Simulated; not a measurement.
# EuZnGe: which moments are parallel?

EuZnGe in the hexagonal space group P6₃/mmc. Collinear spins, PBE+U. Red arrows stand for moments up, blue ones for moments down; the arrows' direction in space is only a way to draw them. Other atoms are drawn small. Thin lines mark a cell that repeats in the calculation.

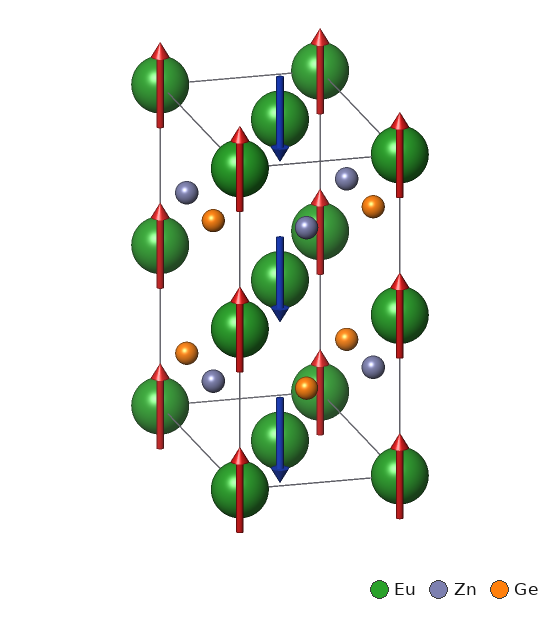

The Eu atoms carry 6.93 μB each, as the program attributes them to the atoms. Counted once each, as many moments point up as down, so the order is antiferromagnetic; the picture shows some atoms more than once. Seen from any one Eu atom, of the 6 Eu at 4.28 Å, 2 are parallel and 4 antiparallel; both Eu at 4.33 Å are parallel; of the 12 Eu at 6.09 Å, 4 are parallel and 8 antiparallel. Whether this order is the lowest in energy takes runs of other orders to tell.

Measured cost: 2.1 min on 4 threads of Arm Neoverse N1, shared host (SCF, PBE+U, spin-polarised, EuZnGe, 12 atoms, k-mesh 10×5×6, cutoff 420 eV).
